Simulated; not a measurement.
# Relaxation around Ge on the O site in ZnO

Ge on the O site in ZnO, a crystal with space group P6₃mc: charge state −1, in a supercell of 72 atoms whose total spin moment was set to 1 μB. The atoms were relaxed with r²SCAN.

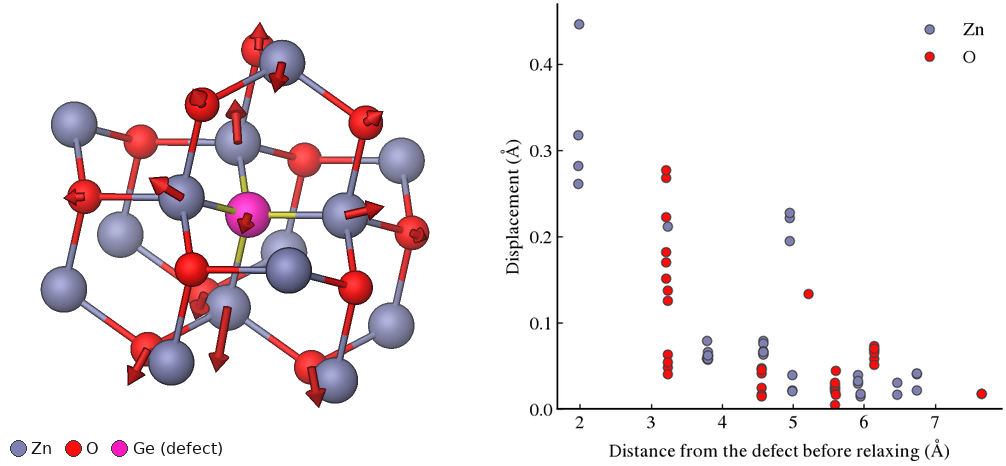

Left: the surroundings of the defect before relaxing, with arrows 3 times as long as the displacements. Right: how far each other atom moves.

The nearest neighbours of the Ge atom are four Zn. Their distance from it grows from 1.97 to 2.29 Å on average. Ge itself leaves the site's centre by 0.15 Å. The largest displacement of another atom is 0.45 Å; beyond 4.9 Å, half the shortest distance between a defect and its periodic image, no atom moves by more than 0.23 Å.

The run (relaxation of atoms, r2SCAN, spin-polarised, Zn36GeO35, 72 atoms, charge -1, k-mesh 1×1×1, cutoff 500 eV) took 11 min on 4 threads of Arm Neoverse V2, shared host.
